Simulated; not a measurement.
Single-point calculation of MoTe2 (part 1 of 2)

- system: MoTe2 (6 atoms in the cell)
- method: DFT, r2SCAN, plane waves, PAW, spin-polarised

The structure derives from an entry of the Crystallography Open Database.

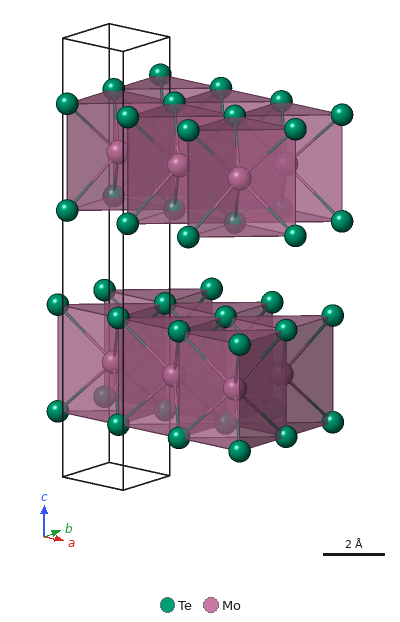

*The structure as given in the input (polyhedral view of the cell of the calculation, repeated 3 × 2 × 1, seen slightly off an axis; polyhedra are completed across the faces of the cell). An atom can appear more than once, as a periodic image.*

**The input**
```yaml
crystal:
  lattice:
    - [3.563679761386, 0.0, 0.0]
    - [-1.781839880693, 3.086237204312, 0.0]
    - [0.0, 0.0, 14.7197071926]
  atoms:
    - { symbol: Te, position: [0.3333333333333, 0.6666666666667, 0.6284395073] }
    - { symbol: Te, position: [0.6666666666667, 0.3333333333333, 0.1284395073] }
    - { symbol: Te, position: [0.3333333333333, 0.6666666666667, 0.8715604927] }
    - { symbol: Te, position: [0.6666666666667, 0.3333333333333, 0.3715604927] }
    - { symbol: Mo, position: [0.3333333333333, 0.6666666666667, 0.25], spin: 2.0 }
    - { symbol: Mo, position: [0.6666666666667, 0.3333333333333, 0.75], spin: 2.0 }
basis:
  ecutwfc: 500
  ecutrho_ratio: 4
kpoints:
  mp_grid: { grid: [8, 8, 2] }
hamiltonian:
  xc: r2scan
scf:
  occupations: { method: gaussian, width: 0.05 }
output:
  forces: true
  stress: true
  write_density: true
  write_potential: true
  elf: true
  volumetric_format: npy
magnetization:
  spin_polarized: true
```

Run on 4 threads of Arm Neoverse V1, 24 GiB of memory available, shared host.

Run as:
```bash
dft run input.yaml --threads 4 --pin off --max-ram 7168MiB --backend cpu --events-out ev --progress --plain --runs-dir out
```

**Log**
```
Engine: dft, aarch64-unknown-linux-gnu
Pseudopotentials: kind: paw
Pseudopotential: Te, paw, valence charge 16, recommended cutoff 500 eV (meta_gga), Te.paw
Pseudopotential: Mo, paw, valence charge 14, recommended cutoff 500 eV (meta_gga), Mo.paw
Functional definition: r2SCAN
  parameter k0 = 0.174
  parameter k1 = 0.065
  parameter a1 = 4.9479
  exchange = r2scan_x(k0 = k0, k1 = k1, a1 = a1)
  correlation = r2scan_c
Crystal: 6 atoms, lattice volume = 161.893 Å³
Basis set: ecut = 500 eV, 4145 PW (Γ), exchange–correlation on 108×108×432 points (64 copies of the dense FFT grid, shifted against one another)
Bands: 58, of which v1, the nominal top of the filled ones, is band 46 counted from 1 (45 counted from 0)
Symmetry: 24 space group operations
Space group: P63/mmc (ITA 194), of the structure as read, at distance tolerance 5.5e-5 Å
Magnetic group: BNS 194.263 (UNI 1493), of the structure as read, at distance tolerance 5.5e-5 Å
k-points: 20 of 128
Non-local potential: Te, projectors of the file, l = 0: 2, l = 1: 2, l = 2: 2, l = 3: 2
Non-local potential: Mo, projectors of the file, l = 0: 3, l = 1: 2, l = 2: 2, l = 3: 1
PAW form: soft (Blöchl's): semilocal exchange-correlation on the pseudo side does not see the compensation charge
PAW frozen core: Te, regenerated for the run's functional (the file was generated under x = pbe(κ = 0.804, μ = 0.2195149727645171), c = pbe(β = 0.06672455060314922))
PAW frozen core: Mo, regenerated for the run's functional (the file was generated under x = pbe(κ = 0.804, μ = 0.2195149727645171), c = pbe(β = 0.06672455060314922))
PAW one-centre angular grid: Te, 590 points (default); XC on 160 Gauss nodes
PAW one-centre angular grid: Mo, 590 points (default); XC on 160 Gauss nodes
Initial density: superposition of atomic densities (chi_scale 0.1, normalization cell)
Starting moments: Σ|m| = 4 μB on 2 of 6 sites
Initial wavefunctions: pseudopotential atomic-orbital guess
Functional: x = r2scan, c = r2scan; τ floored in thin density (d = 2e-4 eV/Å³)
SCF iter   1: F=—  HF=-37915.513695 eV  |F-HF|=—  |Δ(HF+E_count)|=         —  Δρ=3.35e-2 (↑3.35e-2 ↓1.83e-2)  dr2=3.61e0  dr2_τ=9.24e-2  dr2_m=4.49e-1  M=0.732 μB ∫|m|=2.949 μB  β_m=0.37  ethr=3.10e-3  ⟨swp⟩=7.4  Hψ=9206  notcnv=0  defer=7
Mixer restart at iter 1: flushing history
preconditioner: auto → Kerker (q_TF=auto, 2.483 Å⁻¹)  [metal: Δε(μ)=0.023 eV  Ē_g=8.709 eV  σ=0.050 eV  W_gap=0.25  n_scr=52 (ndim 8)  ℏωp=17.5 eV  f_vac=0.039  D(μ)=4.34/eV (n_scr^D=28)]
spin=Collinear: Kerker preconditioning applied to the charge; magnetization (m = ρ↑ − ρ↓) channel mixes plain (no charge-response kernel on spin).
SCF iter   2: F=—  HF=-37915.377115 eV  |F-HF|=—  |Δ(HF+E_count)|=   1.37e-1  Δρ=2.46e-2 (↑2.46e-2 ↓1.41e-2)  dr2=1.87e0  dr2_τ=1.09e-2  dr2_m=2.68e-1  M=0.428 μB ∫|m|=2.673 μB  β_m=0.30  ethr=3.10e-3  ⟨swp⟩=2.0  Hψ=2991  notcnv=0  defer=165  κ⁻¹=1.0e0(r=1)
preconditioner: auto → Resta (q_TF=auto, 2.483 Å⁻¹)  ε∞=5.1  [insulator: Δε(μ)=0.054 eV  Ē_g=8.614 eV  σ=0.050 eV  W_gap=0.55  n_scr=52 (ndim 8)  ℏωp=17.5 eV  f_vac=0.040  D(μ)=2.50/eV (n_scr^D=6)  ε∞_Penn≈5.1]
spin=Collinear: Resta preconditioning applied to the charge; magnetization (m = ρ↑ − ρ↓) channel mixes plain (no charge-response kernel on spin).
SCF iter   3: F=—  HF=-37915.765963 eV  |F-HF|=—  |Δ(HF+E_count)|=   3.89e-1  Δρ=9.21e-3 (↑9.21e-3 ↓8.19e-3)  dr2=3.74e-1  dr2_τ=2.51e-3  dr2_m=6.74e-2  M=0.010 μB ∫|m|=1.969 μB  β_m=0.30  ethr=2.03e-3  ⟨swp⟩=2.8  Hψ=3542  notcnv=0  defer=173  κ⁻¹=5.4e-2(r=2)
SCF iter   4: F=—  HF=-37915.998505 eV  |F-HF|=—  |Δ(HF+E_count)|=   2.33e-1  Δρ=6.17e-3 (↑5.85e-3 ↓6.17e-3)  dr2=1.70e-1  dr2_τ=6.58e-4  dr2_m=3.54e-2  M=0.000 μB ∫|m|=1.618 μB  β_m=0.30  ethr=4.07e-4  ⟨swp⟩=2.2  Hψ=2922  notcnv=0  defer=173  κ⁻¹=1.8e-2(r=3)
SCF iter   5: F=—  HF=-37916.263390 eV  |F-HF|=—  |Δ(HF+E_count)|=         —  Δρ=4.87e-3 (↑4.87e-3 ↓4.40e-3)  dr2=8.17e-3  dr2_τ=1.32e-3  dr2_m=3.07e-2  M=0.000 μB ∫|m|=0.634 μB  β_m=0.33  ethr=1.85e-4  ⟨swp⟩=2.9  Hψ=3493  notcnv=0  defer=184  κ⁻¹=1.8e-2(r=3)
SCF iter   6: F=—  HF=-37916.277520 eV  |F-HF|=—  |Δ(HF+E_count)|=   1.41e-2  Δρ=3.71e-3 (↑3.71e-3 ↓3.49e-3)  dr2=5.05e-3  dr2_τ=1.37e-4  dr2_m=1.85e-2  M=0.000 μB ∫|m|=0.516 μB  β_m=0.30  ethr=8.88e-6  ⟨swp⟩=2.0  Hψ=3250  notcnv=0  defer=184  κ⁻¹=1.3e-3(r=4)
SCF iter   7: F=—  HF=-37916.301934 eV  |F-HF|=—  |Δ(HF+E_count)|=   2.44e-2  Δρ=1.26e-3 (↑1.17e-3 ↓1.26e-3)  dr2=1.01e-3  dr2_τ=5.21e-5  dr2_m=2.00e-3  M=0.000 μB ∫|m|=0.177 μB  β_m=1.00  ethr=5.49e-6  ⟨swp⟩=2.6  Hψ=4729  notcnv=0  defer=190  κ⁻¹=3.0e-4(r=5)
SCF iter   8: F=—  HF=-37916.304492 eV  |F-HF|=—  |Δ(HF+E_count)|=   2.56e-3  Δρ=3.03e-4 (↑3.03e-4 ↓2.74e-4)  dr2=3.40e-4  dr2_τ=6.41e-6  dr2_m=3.76e-5  M=0.000 μB ∫|m|=0.011 μB  β_m=0.30  ethr=1.10e-6  ⟨swp⟩=3.0  Hψ=4596  notcnv=0  defer=190  κ⁻¹=1.3e-4(r=6)
SCF iter   9: F=—  HF=-37916.304665 eV  |F-HF|=—  |Δ(HF+E_count)|=   1.73e-4  Δρ=1.87e-4 (↑1.53e-4 ↓1.87e-4)  dr2=7.89e-5  dr2_τ=5.49e-7  dr2_m=2.11e-5  M=0.000 μB ∫|m|=0.022 μB  β_m=0.64  ethr=3.69e-7  ⟨swp⟩=2.5  Hψ=4417  notcnv=0  defer=190  κ⁻¹=1.2e-5(r=7)
SCF iter  10: F=—  HF=-37916.304606 eV  |F-HF|=—  |Δ(HF+E_count)|=   5.89e-5  Δρ=9.95e-5 (↑9.95e-5 ↓8.17e-5)  dr2=1.53e-5  dr2_τ=6.30e-7  dr2_m=8.61e-6  M=0.000 μB ∫|m|=0.018 μB  β_m=1.00  ethr=8.58e-8  ⟨swp⟩=2.3  Hψ=3986  notcnv=0  defer=190  κ⁻¹=3.3e-6(r=8)
SCF iter  11: F=—  HF=-37916.304658 eV  |F-HF|=—  |Δ(HF+E_count)|=   5.25e-5  Δρ=3.44e-5 (↑3.44e-5 ↓3.15e-5)  dr2=6.25e-6  dr2_τ=4.63e-8  dr2_m=3.64e-7  M=0.000 μB ∫|m|=0.002 μB  β_m=0.30  ethr=1.66e-8  ⟨swp⟩=2.2  Hψ=4189  notcnv=0  defer=190  κ⁻¹=4.8e-7(r=8)
SCF iter  12: F=—  HF=-37916.304661 eV  |F-HF|=—  |Δ(HF+E_count)|=   3.20e-6  Δρ=2.26e-5 (↑1.90e-5 ↓2.26e-5)  dr2=9.05e-7  dr2_τ=3.53e-8  dr2_m=4.87e-7  M=0.000 μB ∫|m|=0.005 μB  β_m=0.30  ethr=6.79e-9  ⟨swp⟩=2.1  Hψ=4167  notcnv=0  defer=190  κ⁻¹=3.4e-6(r=8)
SCF iter  13: F=—  HF=-37916.304661 eV  |F-HF|=—  |Δ(HF+E_count)|=   4.67e-7  Δρ=1.31e-5 (↑1.26e-5 ↓1.31e-5)  dr2=2.23e-7  dr2_τ=1.38e-8  dr2_m=2.09e-7  M=0.000 μB ∫|m|=0.003 μB  β_m=0.30  ethr=9.84e-10  ⟨swp⟩=2.0  Hψ=4160  notcnv=0  defer=190  κ⁻¹=6.5e-6(r=8)
SCF iter  14: F=—  HF=-37916.304662 eV  |F-HF|=—  |Δ(HF+E_count)|=   5.02e-7  Δρ=7.58e-6 (↑6.28e-6 ↓7.58e-6)  dr2=6.52e-8  dr2_τ=2.12e-9  dr2_m=5.35e-8  M=0.000 μB ∫|m|=0.001 μB  β_m=0.30  ethr=2.43e-10  ⟨swp⟩=2.4  Hψ=4200  notcnv=0  defer=190  κ⁻¹=2.6e-6(r=8)
SCF iter  15: F=—  HF=-37916.304662 eV  |F-HF|=—  |Δ(HF+E_count)|=   5.35e-8  Δρ=2.39e-6 (↑2.34e-6 ↓2.39e-6)  dr2=7.56e-9  dr2_τ=2.24e-10  dr2_m=5.90e-9  M=0.000 μB ∫|m|=0.000 μB  β_m=0.30  ethr=7.09e-11  ⟨swp⟩=2.1  Hψ=4164  notcnv=0  defer=190  κ⁻¹=6.8e-7(r=8)
SCF iter  16: F=—  HF=-37916.304662 eV  |F-HF|=—  |Δ(HF+E_count)|=   1.70e-8  Δρ=1.28e-6 (↑1.25e-6 ↓1.28e-6)  dr2=1.53e-9  dr2_τ=2.89e-11  dr2_m=2.00e-9  M=0.000 μB ∫|m|=0.000 μB  β_m=0.30  ethr=8.22e-12  ⟨swp⟩=2.5  Hψ=4343  notcnv=0  defer=190  κ⁻¹=1.5e-5(r=8)
SCF iter  17: F=—  HF=-37916.304662 eV  |F-HF|=—  |Δ(HF+E_count)|=   3.82e-9  Δρ=5.66e-7 (↑5.62e-7 ↓5.66e-7)  dr2=3.53e-10  dr2_τ=1.19e-11  dr2_m=3.75e-10  M=0.000 μB ∫|m|=0.000 μB  β_m=0.30  ethr=1.67e-12  ⟨swp⟩=2.6  Hψ=4334  notcnv=0  defer=190  κ⁻¹=1.9e-6(r=8)
SCF iter  18: F=-37916.304662 eV  HF=-37916.304662 eV  |F-HF|=1.31e-10  |Δ(HF+E_count)|=   1.51e-9  Δρ=1.93e-7 (↑1.88e-7 ↓1.93e-7)  dr2=1.05e-10  dr2_τ=1.47e-12  dr2_m=3.69e-11  M=0.000 μB ∫|m|=0.000 μB  ethr=1.00e-12  ⟨swp⟩=13.3  Hψ=15400  notcnv=0
SCF 1 converged in 18 iterations: F = -37916.304662 eV  dr2 = 1.05e-10
  greatest PAW one-centre occupation: 0.997 electrons in one spin orbital (limit 2), on the Te atom at site 3 (counted from 0), in its partial waves of l = 2
```

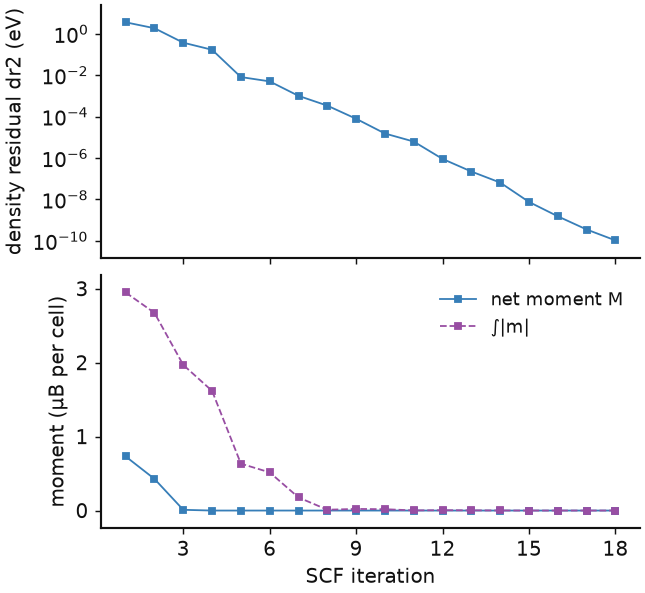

*Convergence of the self-consistent field: density residual dr2 and magnetic moment against the SCF iteration.*

The residual falls at every step. The net moment goes from 0.7 to 0.0 μB per cell, and ∫|m| falls to zero.

```
WARN: the starting moments were not kept: the SCF closed with an absolute magnetisation of 2.5e-5 μB, where they sum to 4 μB in size (2 sites). That is at most 0.1 of that sum. Measured as dr2_m measures the in/out step, that magnetisation stands 3.3e-11 eV from none, at or under the dr2_threshold of 1.0e-7 eV: it is no larger than a step whose dr2_m would equal this threshold. The system may hold no moment; this SCF shows only that its start led to no more than that. To try another start: raise the starting moments (crystal.atoms[].spin, magnetization.per_species, magnetization.initial_magnetization, or on a non-collinear deck that types none of these the spinor_matrix: blocks that start its atoms; where the total moment is fixed, keep their sum and leave initial_magnetization as it is; typed ones take the place of any that the run laid by itself, positive ones on a crystal's lanthanoids without a Hubbard term where scf.initial_density.shell_occupations: [] is typed) or, if the notice of its spin-set hold's release reads "site moments contracting" or "site moments show no strong build", lengthen the hold (scf.mixing.spin_hold: { on: { confirm: 4 } }). Each may lead to a state that holds a moment. A second SCF, from the converged charge density, with the starting moments and any scf.initial_density.shell_occupations laid on it anew, would have followed, and was not run: the deck does not ask for one (magnetization.retry_lost_moments is false, the default). To let it run, set magnetization.retry_lost_moments: true and run the deck again, where that key's refused combinations let it; where memory then withholds it, that run's warning says so.
this state was not tested for a lower state beside it, because the mixer in use, unlike msr1, does not test its closes by its own steps (another_mixer; see scf.mixing.algorithm and scf.lower_state_search)
SCF converged after 18 iterations
Magnetization: 0.0000 μB (46.0000 up, 46.0000 down)
Absolute magnetization: 0.0000 μB (∫|ρ↑−ρ↓|, with the PAW one-centre terms)
Spin contamination: 0.0000 ħ² per cell (⟨S²⟩ above its minimum at these occupations)
Per-site moments (μB) at R_I (Å): [(7.379138147757354e-7, 1.1247711245014584), (7.379138148502899e-7, 1.1247711245014578), (7.379138147225612e-7, 1.1247711245014578), (7.379138148997154e-7, 1.1247711245014578), (-3.498833997546138e-6, 1.1247711245014578), (-3.4988339977037004e-6, 1.1247711245014578)]
Free energy (F): -37916.304662 eV
Harris-Foulkes:  -37916.304662 eV  (|F-HF|=1.31e-10)
Internal energy: -37916.304662 eV  (E = F + TS)
E sigma→0 (E₀):  -37916.304662 eV
Fermi energy:    11.527295 eV
--- Per-component energies (eV) ---
  E_band       = -1336.360603
  E_kinetic    = 1603.732448
  E_local      = -8527.985773  (includes V_loc(G=0)·N_el)
  E_nonlocal   = -953.663424
  E_hartree    = 4648.594396
  E_xc         = -817.823197
  E_vxc        = -958.896269  (∫ρ·V_xc dr)
  E_paw        = -25182.337197  (= ΣΔE_a)
  E_vpaw       = -1857.775967  (= ΣTr[D̂ρ^β])
  E_aug_tail   = -0.000160  (compensation charges beyond the density's cutoff)
  E_vtau       = 61.039262  (kinetic-family band-sum trace: ∫τ·v_τ [+ j·A + Jᵃ·Aᵃ] dr)
  E_ewald      = -8687.518769
  E_core_change = 0.697015  (= ΣΔE_core)
  E_smearing   = -0.000000  (= −TS)
  E_closure    = -0.000000  (closes the sum)
  Σ components = -37916.304662   (vs F -37916.304662, Δ=0.00e0)
```

Cost: the run behind this (6 atoms in its input) needed 24 s of wall time on 4 threads of Arm Neoverse V1. The machine was shared, and the program was a development build.
